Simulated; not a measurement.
# SiC (P6_3mc): the host for defect calculations, part 2 of 2

Aim: the runs on the perfect crystal SiC (P6_3mc) that a defect calculation needs first.

Plane-wave PAW DFT, r2SCAN; relaxation of the defect-free supercell from its symmetric sites; PAW set soft_1 (the session's first sound run).

So far: Set-up; Defect free supercell relaxed from its symmetric sites.

**3. Defect free supercell relaxed from displaced atoms**

This step: plane-wave PAW DFT, r2SCAN; relaxation of the defect-free supercell from random displacements, a test of the host's stability; PAW set soft_1.

The input, pristine.rattled/input.yaml:

```yaml
crystal:
  lattice:
    - [9.2359949282, 0.0, 0.0]
    - [-4.6179974641, 7.998606237, 0.0]
    - [0.0, 0.0, 15.1078644027]
  atoms:
    - { symbol: Si, position: [0.1111111111, 0.2222222222, 0.8329853991] }
    - { symbol: Si, position: [0.2222222222, 0.1111111111, 0.3329853991] }
    - { symbol: Si, position: [0.2222222222, 0.1111111111, 0.666501017] }
    - { symbol: Si, position: [0.1111111111, 0.2222222222, 0.166501017] }
    - { symbol: Si, position: [0.0, 0.0, 0.4997224787] }
    - { symbol: Si, position: [0.0, 0.0, 0.9997224787] }
    - { symbol: C, position: [0.0, 0.0, 0.8743669375] }
    - { symbol: C, position: [0.0, 0.0, 0.3743669375] }
    - { symbol: C, position: [0.1111111111, 0.2222222222, 0.7079966829] }
    - { symbol: C, position: [0.2222222222, 0.1111111111, 0.2079966829] }
    - { symbol: C, position: [0.2222222222, 0.1111111111, 0.5415284848] }
    - { symbol: C, position: [0.1111111111, 0.2222222222, 0.0415284848] }
    - { symbol: Si, position: [0.1111111111, 0.5555555556, 0.8329853991] }
    - { symbol: Si, position: [0.2222222222, 0.4444444444, 0.3329853991] }
    - { symbol: Si, position: [0.2222222222, 0.4444444444, 0.666501017] }
    - { symbol: Si, position: [0.1111111111, 0.5555555556, 0.166501017] }
    - { symbol: Si, position: [0.0, 0.3333333333, 0.4997224787] }
    - { symbol: Si, position: [0.0, 0.3333333333, 0.9997224787] }
    - { symbol: C, position: [0.0, 0.3333333333, 0.8743669375] }
    - { symbol: C, position: [0.0, 0.3333333333, 0.3743669375] }
    - { symbol: C, position: [0.1111111111, 0.5555555556, 0.7079966829] }
    - { symbol: C, position: [0.2222222222, 0.4444444444, 0.2079966829] }
    - { symbol: C, position: [0.2222222222, 0.4444444444, 0.5415284848] }
    - { symbol: C, position: [0.1111111111, 0.5555555556, 0.0415284848] }
    - { symbol: Si, position: [0.1111111111, 0.8888888889, 0.8329853991] }
    - { symbol: Si, position: [0.2222222222, 0.7777777778, 0.3329853991] }
    - { symbol: Si, position: [0.2222222222, 0.7777777778, 0.666501017] }
    - { symbol: Si, position: [0.1111111111, 0.8888888889, 0.166501017] }
    - { symbol: Si, position: [0.0, 0.6666666667, 0.4997224787] }
    - { symbol: Si, position: [0.0, 0.6666666667, 0.9997224787] }
[... 72 atom lines left out ...]
    - { symbol: C, position: [0.6666666667, 0.6666666667, 0.8743669375] }
    - { symbol: C, position: [0.6666666667, 0.6666666667, 0.3743669375] }
    - { symbol: C, position: [0.7777777778, 0.8888888889, 0.7079966829] }
    - { symbol: C, position: [0.8888888889, 0.7777777778, 0.2079966829] }
    - { symbol: C, position: [0.8888888889, 0.7777777778, 0.5415284848] }
    - { symbol: C, position: [0.7777777778, 0.8888888889, 0.0415284848] }
basis:
  ecutwfc: 500
  xc_grid: 2
hamiltonian:
  xc: r2scan
  pseudopotentials: { kind: paw, paw: { folder: soft_1 } }
kpoints:
  mp_grid: { grid: [1, 1, 1], shift: [0.25, 0.25, 0.25] }
scf:
  occupations: { method: fermi_dirac, width: 0.01 }
  max_iter: 80
output:
  forces: true
relax:
  f_tol: 0.01
  max_steps: 120
  random_displacement: { amplitude: 0.08, seed: 9824 }
checkpoint:
  write: "../pristine.rattled.run"
  compress: false
  write_wavefunctions: false
  write_every: 100000
```

Command:

```console
> dft run input.yaml --threads 4 --pin off --max-ram 15073MiB --backend cpu --events-out ev --progress --plain --runs-dir out
```

Numbers of over 12 decimals in the logs are rounded to 6 here.

What it wrote:

```text
[...]
Crystal: 108 atoms, lattice volume = 1116.095 Å³
Basis set: ecut = 500 eV, 28399 PW (Γ), exchange–correlation on 144×144×240 points (8 copies of the dense FFT grid, shifted against one another)
Bands: 324, of which v1, the nominal top of the filled ones, is band 216 counted from 1 (215 counted from 0)
Symmetry: 1 space group operations
k-points: 1
[...]
SCF iter   1: F=—  HF=-48186.998557 eV  |F-HF|=—  |Δ(HF+E_count)|=         —  Δρ=1.34e-1  dr2=2.46e2  dr2_τ=2.80e1  ethr=3.10e-3  ⟨swp⟩=6.0  Hψ=1495  notcnv=0  defer=80
[...]
SCF iter   8: F=-48127.400635 eV  HF=-48127.400635 eV  |F-HF|=4.02e-7  |Δ(HF+E_count)|=   3.12e-6  Δρ=7.12e-6  dr2=7.48e-7  dr2_τ=9.10e-8  ethr=5.79e-10  ⟨swp⟩=5.0  Hψ=1001  notcnv=0
SCF 1 converged in 8 iterations: F = -48127.400635 eV  dr2 = 7.48e-7
[...]
relax step   1: F+E_penalty+E_count = -48127.40063504 eV  Δ(F+E_penalty+E_count) = +0.000e0 eV  max|allowed force component| = 3.659e0 eV/Å  Δτ_max = 0.0000 Å  (8 SCF iters, dr2 threshold 2.50e-6 eV, accepted)
[...]
relax step   2: F+E_penalty+E_count = -48134.24995176 eV  Δ(F+E_penalty+E_count) = -6.849e0 eV  max|allowed force component| = 1.958e0 eV/Å  Δτ_max = 0.0904 Å  (6 SCF iters, dr2 threshold 1.00e-4 eV, accepted)
relax step   3: F+E_penalty+E_count = -48136.27279018 eV  Δ(F+E_penalty+E_count) = -2.023e0 eV  max|allowed force component| = 6.651e-2 eV/Å  Δτ_max = 0.0694 Å  (6 SCF iters, dr2 threshold 1.00e-4 eV, accepted)
relax step   4: F+E_penalty+E_count = -48136.20226694 eV  Δ(F+E_penalty+E_count) = +7.052e-2 eV  max|allowed force component| = 3.199e-1 eV/Å  Δτ_max = 0.0448 Å  (7 SCF iters, dr2 threshold 2.77e-7 eV, rejected (line search))
relax step   5: F+E_penalty+E_count = -48136.27508086 eV  Δ(F+E_penalty+E_count) = -2.291e-3 eV  max|allowed force component| = 1.184e-2 eV/Å  Δτ_max = 0.0034 Å  (7 SCF iters, accepted)
SCF iter   1: F=—  HF=-48136.275599 eV  |F-HF|=—  |Δ(HF+E_count)|=         —  Δρ=6.27e-5  dr2=4.53e-5  dr2_τ=4.20e-5  ethr=9.52e-8  ⟨swp⟩=2.0  Hψ=517  notcnv=0  defer=29
[...]
SCF iter   4: F=-48136.275140 eV  HF=-48136.275140 eV  |F-HF|=3.43e-9  |Δ(HF+E_count)|=   7.35e-8  Δρ=1.76e-6  dr2=2.95e-8  dr2_τ=1.86e-9  ethr=2.31e-11  ⟨swp⟩=5.0  Hψ=1010  notcnv=0
SCF 6 converged in 4 iterations: F = -48136.275140 eV  dr2 = 2.95e-8
relax step   6: F+E_penalty+E_count = -48136.27513993 eV  Δ(F+E_penalty+E_count) = -5.906e-5 eV  max|allowed force component| = 1.999e-3 eV/Å  Δτ_max = 0.0007 Å  (4 SCF iters, accepted)
[...]
SCF iter   2: F=-48136.275140 eV  HF=-48136.275140 eV  |F-HF|=3.26e-9  |Δ(HF+E_count)|=   4.11e-9  Δρ=1.03e-6  dr2=9.68e-9  dr2_τ=1.99e-10  ethr=6.82e-12  ⟨swp⟩=3.0  Hψ=706  notcnv=0
SCF 7 converged in 2 iterations: F = -48136.275140 eV  dr2 = 9.68e-9
SCF converged after 2 iterations
Free energy (F): -48136.275140 eV
[...]
Internal energy: -48136.275140 eV  (E = F + TS)
E sigma→0 (E₀):  -48136.275140 eV
Fermi energy:    10.672602 eV
[...]
--- Forces (eV/Å), atoms counted from 1 ---
  atom   1  Si     0.00108637    -0.00070003    -0.00280202
  atom   2  Si    -0.00077819     0.00032367    -0.00102857
  atom   3  Si     0.00016456     0.00057291    -0.00148403
  atom   4  Si     0.00003497     0.00017813     0.00045729
  atom   5  Si     0.00012078     0.00033955    -0.00155582
  atom   6  Si    -0.00030599    -0.00158375    -0.00182483
  atom   7  C      0.00018400     0.00040380    -0.00049625
  atom   8  C      0.00101370     0.00044166    -0.00014863
  atom   9  C      0.00006718     0.00064848    -0.00092135
  atom  10  C      0.00051188     0.00017551    -0.00044455
  atom  11  C     -0.00037980     0.00079620    -0.00041872
  atom  12  C      0.00129788     0.00116821    -0.00006320
  atom  13  Si     0.00030641    -0.00007755    -0.00218248
  atom  14  Si    -0.00148419     0.00051002    -0.00084717
  atom  15  Si     0.00092118    -0.00148728    -0.00160733
  atom  16  Si    -0.00145906     0.00065266     0.00033844
  atom  17  Si     0.00060299    -0.00004222    -0.00056547
  atom  18  Si    -0.00071826     0.00025041    -0.00045167
  atom  19  C     -0.00087925     0.00040321    -0.00132069
  atom  20  C      0.00115762     0.00043413    -0.00068437
  atom  21  C      0.00005208    -0.00020137    -0.00033063
  atom  22  C      0.00103610     0.00031453    -0.00042942
  atom  23  C     -0.00036919    -0.00004915    -0.00019966
  atom  24  C      0.00070296     0.00066697    -0.00039300
  atom  25  Si    -0.00055057     0.00036637    -0.00247927
  atom  26  Si    -0.00059168     0.00040025    -0.00117018
  atom  27  Si    -0.00019454    -0.00021279    -0.00231585
  atom  28  Si    -0.00063822    -0.00094522    -0.00113359
  atom  29  Si     0.00010590     0.00047125    -0.00045235
  atom  30  Si    -0.00153862    -0.00049508    -0.00055883
  atom  31  C     -0.00152747    -0.00035846    -0.00050580
  atom  32  C      0.00057348    -0.00001682    -0.00005888
  atom  33  C     -0.00041269     0.00156778    -0.00073760
  atom  34  C      0.00100753     0.00026144    -0.00045854
  atom  35  C     -0.00018182     0.00058949    -0.00015941
  atom  36  C      0.00075163     0.00012206    -0.00043960
  atom  37  Si     0.00036442     0.00005142    -0.00262272
  atom  38  Si    -0.00065504    -0.00073908    -0.00189530
  atom  39  Si     0.00049034     0.00054864    -0.00122046
  atom  40  Si    -0.00020163    -0.00051333    -0.00053010
  atom  41  Si     0.00065204    -0.00003932    -0.00078007
  atom  42  Si    -0.00049235    -0.00015909    -0.00027104
  atom  43  C      0.00019739     0.00015003    -0.00056796
  atom  44  C      0.00097167    -0.00038123    -0.00039114
  atom  45  C     -0.00103197     0.00022646    -0.00060451
  atom  46  C      0.00117326    -0.00011512    -0.00004618
  atom  47  C     -0.00029128     0.00012622    -0.00041567
  atom  48  C      0.00130048     0.00100708    -0.00038081
  atom  49  Si     0.00125172    -0.00003373    -0.00261932
  atom  50  Si    -0.00049909     0.00058537    -0.00095740
  atom  51  Si    -0.00014765    -0.00092359    -0.00091579
  atom  52  Si    -0.00118245     0.00017640    -0.00090260
  atom  53  Si    -0.00036761    -0.00022353    -0.00024417
  atom  54  Si    -0.00032724     0.00029733    -0.00101122
  atom  55  C     -0.00032292     0.00033143    -0.00036648
  atom  56  C      0.00129451    -0.00041834    -0.00059868
  atom  57  C      0.00036237     0.00013095    -0.00006470
  atom  58  C      0.00054805     0.00049533    -0.00061615
  atom  59  C     -0.00093593     0.00053105    -0.00016441
  atom  60  C      0.00067190    -0.00000129     0.00010759
  atom  61  Si     0.00046082    -0.00009274    -0.00259270
  atom  62  Si    -0.00087365     0.00036658    -0.00065558
  atom  63  Si     0.00151024    -0.00024972    -0.00223351
  atom  64  Si    -0.00105144     0.00003545    -0.00019776
  atom  65  Si     0.00083953    -0.00032489    -0.00021176
  atom  66  Si    -0.00040230    -0.00015955    -0.00060330
  atom  67  C     -0.00073429    -0.00019525    -0.00088875
  atom  68  C      0.00072376     0.00006976    -0.00067979
  atom  69  C      0.00007488     0.00097531    -0.00049237
  atom  70  C      0.00034487     0.00000384     0.00002078
  atom  71  C     -0.00037265     0.00059510    -0.00033790
  atom  72  C      0.00123580     0.00091494    -0.00061837
  atom  73  Si     0.00085220    -0.00026894    -0.00275876
  atom  74  Si    -0.00124176    -0.00026248    -0.00135961
  atom  75  Si     0.00080440     0.00035154    -0.00209338
  atom  76  Si    -0.00066777    -0.00078170     0.00090772
  atom  77  Si     0.00084252    -0.00038885    -0.00090673
  atom  78  Si    -0.00051807    -0.00075072    -0.00124148
  atom  79  C     -0.00042377     0.00071607    -0.00067865
  atom  80  C      0.00072371     0.00058359    -0.00075518
  atom  81  C     -0.00075212    -0.00048595    -0.00111858
  atom  82  C     -0.00029802     0.00021653    -0.00040214
  atom  83  C     -0.00084011     0.00006200    -0.00032074
  atom  84  C      0.00042502     0.00030072    -0.00014873
  atom  85  Si     0.00033847     0.00070105    -0.00222088
  atom  86  Si    -0.00091003    -0.00091406    -0.00124716
  atom  87  Si    -0.00006583    -0.00031878    -0.00135822
  atom  88  Si    -0.00094527    -0.00044983    -0.00053884
  atom  89  Si    -0.00012350    -0.00068057    -0.00079913
  atom  90  Si    -0.00183683    -0.00000070    -0.00035874
  atom  91  C     -0.00088595     0.00002733    -0.00042571
  atom  92  C      0.00149866     0.00047442    -0.00083153
  atom  93  C      0.00012669     0.00026508     0.00009805
  atom  94  C      0.00102074     0.00093641    -0.00039107
  atom  95  C     -0.00022023    -0.00000774    -0.00031157
  atom  96  C      0.00122730     0.00110824    -0.00005150
  atom  97  Si     0.00051557    -0.00056128    -0.00264713
  atom  98  Si    -0.00058529    -0.00003575    -0.00163827
  atom  99  Si    -0.00100177     0.00047424    -0.00165101
  atom 100  Si    -0.00061698    -0.00007224    -0.00038975
  atom 101  Si    -0.00051932     0.00043620    -0.00050141
  atom 102  Si    -0.00032417    -0.00101727    -0.00142821
  atom 103  C     -0.00072085    -0.00006873    -0.00087237
  atom 104  C      0.00039665    -0.00062750    -0.00014401
  atom 105  C     -0.00009058    -0.00042881    -0.00085531
  atom 106  C      0.00024032     0.00029985    -0.00050329
  atom 107  C     -0.00019234     0.00002563     0.00017564
  atom 108  C      0.00077625     0.00064968    -0.00002157
  max |Σ_I F_I| component: 8.72e-2 eV/Å
--- Relaxed structure (6 steps of the walk, 5 accepted, 0 SCFs on fresh bases) ---
  F+E_penalty+E_count = -48136.27513993 eV   max|allowed force component| = 1.999e-3 eV/Å
  atoms:
    - { symbol: Si, position: [0.112069, 0.222737, 0.832808] }
    - { symbol: Si, position: [0.222291, 0.112506, 0.332799] }
    - { symbol: Si, position: [0.222775, 0.112020, 0.666313] }
    - { symbol: Si, position: [0.111579, 0.223212, 0.166300] }
    - { symbol: Si, position: [0.000164, 0.001376, 0.499536] }
    - { symbol: Si, position: [0.000940, 0.000610, 0.999536] }
    - { symbol: C, position: [0.001177, 0.000314, 0.874312] }
    - { symbol: C, position: [-0.000133, 0.001612, 0.374307] }
    - { symbol: C, position: [0.111864, 0.222929, 0.707939] }
    - { symbol: C, position: [0.222487, 0.112307, 0.207930] }
    - { symbol: C, position: [0.222574, 0.112327, 0.541436] }
    - { symbol: C, position: [0.111882, 0.223008, 0.041430] }
    - { symbol: Si, position: [0.112075, 0.556069, 0.832806] }
    - { symbol: Si, position: [0.222292, 0.445836, 0.332797] }
    - { symbol: Si, position: [0.222775, 0.445364, 0.666309] }
    - { symbol: Si, position: [0.111586, 0.556542, 0.166301] }
    - { symbol: Si, position: [0.000165, 0.334710, 0.499533] }
    - { symbol: Si, position: [0.000940, 0.333935, 0.999532] }
    - { symbol: C, position: [0.001181, 0.333648, 0.874312] }
    - { symbol: C, position: [-0.000135, 0.334945, 0.374306] }
    - { symbol: C, position: [0.111867, 0.556267, 0.707937] }
    - { symbol: C, position: [0.222484, 0.445632, 0.207929] }
    - { symbol: C, position: [0.222578, 0.445666, 0.541433] }
    - { symbol: C, position: [0.111887, 0.556340, 0.041431] }
    - { symbol: Si, position: [0.112073, 0.889400, 0.832808] }
    - { symbol: Si, position: [0.222295, 0.779173, 0.332797] }
    - { symbol: Si, position: [0.222779, 0.778691, 0.666312] }
    - { symbol: Si, position: [0.111590, 0.889888, 0.166306] }
    - { symbol: Si, position: [0.000166, 0.668042, 0.499531] }
    - { symbol: Si, position: [0.000947, 0.667274, 0.999534] }
    - { symbol: C, position: [0.001189, 0.666983, 0.874310] }
    - { symbol: C, position: [-0.000128, 0.668282, 0.374304] }
    - { symbol: C, position: [0.111865, 0.889587, 0.707939] }
    - { symbol: C, position: [0.222484, 0.778967, 0.207929] }
    - { symbol: C, position: [0.222574, 0.778994, 0.541434] }
    - { symbol: C, position: [0.111887, 0.889681, 0.041433] }
    - { symbol: Si, position: [0.445405, 0.222737, 0.832806] }
    - { symbol: Si, position: [0.555630, 0.112512, 0.332800] }
    - { symbol: Si, position: [0.556110, 0.112023, 0.666311] }
    - { symbol: Si, position: [0.444917, 0.223218, 0.166303] }
    - { symbol: Si, position: [0.333495, 0.001378, 0.499533] }
    - { symbol: Si, position: [0.334271, 0.000604, 0.999532] }
    - { symbol: C, position: [0.334511, 0.000317, 0.874310] }
    - { symbol: C, position: [0.333202, 0.001617, 0.374305] }
    - { symbol: C, position: [0.445205, 0.222932, 0.707937] }
    - { symbol: C, position: [0.555818, 0.112306, 0.207928] }
    - { symbol: C, position: [0.555909, 0.112331, 0.541435] }
    - { symbol: C, position: [0.445217, 0.223008, 0.041431] }
    - { symbol: Si, position: [0.445403, 0.556070, 0.832807] }
    - { symbol: Si, position: [0.555624, 0.445838, 0.332799] }
    - { symbol: Si, position: [0.556113, 0.445363, 0.666308] }
    - { symbol: Si, position: [0.444920, 0.556546, 0.166304] }
    - { symbol: Si, position: [0.333501, 0.334712, 0.499532] }
    - { symbol: Si, position: [0.334271, 0.333935, 0.999533] }
    - { symbol: C, position: [0.334511, 0.333648, 0.874310] }
    - { symbol: C, position: [0.333200, 0.334948, 0.374306] }
    - { symbol: C, position: [0.445196, 0.556265, 0.707936] }
    - { symbol: C, position: [0.555822, 0.445636, 0.207930] }
    - { symbol: C, position: [0.555913, 0.445662, 0.541433] }
    - { symbol: C, position: [0.445222, 0.556345, 0.041431] }
    - { symbol: Si, position: [0.445403, 0.889404, 0.832809] }
    - { symbol: Si, position: [0.555627, 0.779172, 0.332796] }
    - { symbol: Si, position: [0.556105, 0.778692, 0.666312] }
    - { symbol: Si, position: [0.444918, 0.889881, 0.166303] }
    - { symbol: Si, position: [0.333498, 0.668047, 0.499530] }
    - { symbol: Si, position: [0.334273, 0.667269, 0.999534] }
    - { symbol: C, position: [0.334517, 0.666985, 0.874312] }
    - { symbol: C, position: [0.333202, 0.668279, 0.374304] }
    - { symbol: C, position: [0.445196, 0.889594, 0.707939] }
    - { symbol: C, position: [0.555822, 0.778970, 0.207927] }
    - { symbol: C, position: [0.555907, 0.778993, 0.541435] }
    - { symbol: C, position: [0.445214, 0.889674, 0.041432] }
    - { symbol: Si, position: [0.778737, 0.222736, 0.832809] }
    - { symbol: Si, position: [0.888961, 0.112507, 0.332800] }
    - { symbol: Si, position: [0.889440, 0.112023, 0.666314] }
    - { symbol: Si, position: [0.778251, 0.223216, 0.166299] }
    - { symbol: Si, position: [0.666829, 0.001378, 0.499534] }
    - { symbol: Si, position: [0.667604, 0.000604, 0.999536] }
    - { symbol: C, position: [0.667844, 0.000313, 0.874312] }
    - { symbol: C, position: [0.666534, 0.001611, 0.374307] }
    - { symbol: C, position: [0.778538, 0.222935, 0.707940] }
    - { symbol: C, position: [0.889155, 0.112302, 0.207929] }
    - { symbol: C, position: [0.889243, 0.112330, 0.541436] }
    - { symbol: C, position: [0.778556, 0.223011, 0.041429] }
    - { symbol: Si, position: [0.778740, 0.556067, 0.832806] }
    - { symbol: Si, position: [0.888962, 0.445845, 0.332798] }
    - { symbol: Si, position: [0.889446, 0.445360, 0.666310] }
    - { symbol: Si, position: [0.778257, 0.556551, 0.166303] }
    - { symbol: Si, position: [0.666837, 0.334714, 0.499534] }
    - { symbol: Si, position: [0.667611, 0.333937, 0.999532] }
    - { symbol: C, position: [0.667850, 0.333649, 0.874310] }
    - { symbol: C, position: [0.666534, 0.334948, 0.374308] }
    - { symbol: C, position: [0.778532, 0.556262, 0.707935] }
    - { symbol: C, position: [0.889151, 0.445631, 0.207929] }
    - { symbol: C, position: [0.889245, 0.445664, 0.541434] }
    - { symbol: C, position: [0.778553, 0.556342, 0.041430] }
    - { symbol: Si, position: [0.778738, 0.889404, 0.832808] }
    - { symbol: Si, position: [0.888961, 0.779175, 0.332800] }
    - { symbol: Si, position: [0.889447, 0.778688, 0.666310] }
    - { symbol: Si, position: [0.778253, 0.889881, 0.166303] }
    - { symbol: Si, position: [0.666834, 0.668043, 0.499531] }
    - { symbol: Si, position: [0.667610, 0.667275, 0.999535] }
    - { symbol: C, position: [0.667850, 0.666982, 0.874311] }
    - { symbol: C, position: [0.666539, 0.668283, 0.374304] }
    - { symbol: C, position: [0.778533, 0.889597, 0.707939] }
    - { symbol: C, position: [0.889157, 0.778970, 0.207931] }
    - { symbol: C, position: [0.889243, 0.778995, 0.541433] }
    - { symbol: C, position: [0.778553, 0.889679, 0.041432] }
```

Elapsed: 2.6 min, on 4 threads of Arm Neoverse V1, shared host; peak memory 2.7 GiB.

The steps of the relaxation:

```csv
step,energy less that of the first step (eV),largest force component (eV/Å)
1,0.0000,3.6592
2,-6.8493,1.9584
3,-8.8722,0.0665
4,-8.8016,0.3199
5,-8.8744,0.0118
6,-8.8745,0.0020
```

Relaxation step 4 was tried and not accepted.

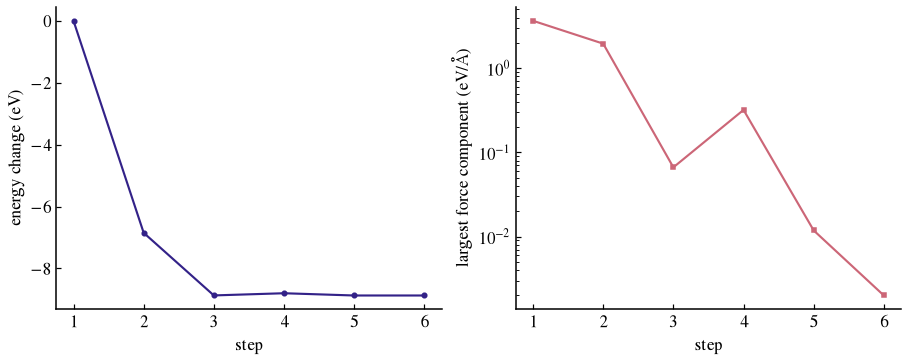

Energy and largest force along the relaxation.

The atoms that moved most (Å, from the sites as typed, ahead of the random displacement, the mean shift of all atoms taken out):

```csv
atom,dx,dy,dz,length
C31,0.009,-0.005,0.001,0.011
C92,-0.009,0.005,0.001,0.011
C56,-0.009,0.005,0.001,0.011
C44,-0.009,0.005,0.001,0.011
C20,-0.009,0.005,0.001,0.011
C103,0.009,-0.005,0.001,0.011
C91,0.009,-0.005,0.001,0.011
C19,0.009,-0.005,0.001,0.011
```

The relaxation ends 82 meV an atom lower than the displaced start, with a largest force component of 0.0020 eV/Å.

**4. Summary of results**

```yaml
supercell_relaxed_in_its_symmetry_less_the_displaced_and_relaxed_one: 0.000 eV
```

What this shows: The energy fell by 8.875 eV from the randomly displaced start; against the sites as typed, C31 ends farthest off, by 0.01 Å, once the mean shift is taken out. The displaced cell ends within 0.01 eV of the symmetric one relaxed in its symmetry, so no lower structure shows in this supercell. All at zero temperature.

[Logs are printed without paths, hosts, clocks, repeated set-up lines and the standing remarks that a program may print on its own settings, such as how far it seeks lower states.]

[Hosts, paths, dates, database ids (printed as entryN), source tags and the programs' standing remarks are cut or masked in the printed files.]

[Runs of the host that timed out are not shown.]

[For some hosts the program warned that the k-mesh of the response run may be too coarse for force constants and the static dielectric constant; such warnings are not always shown.]
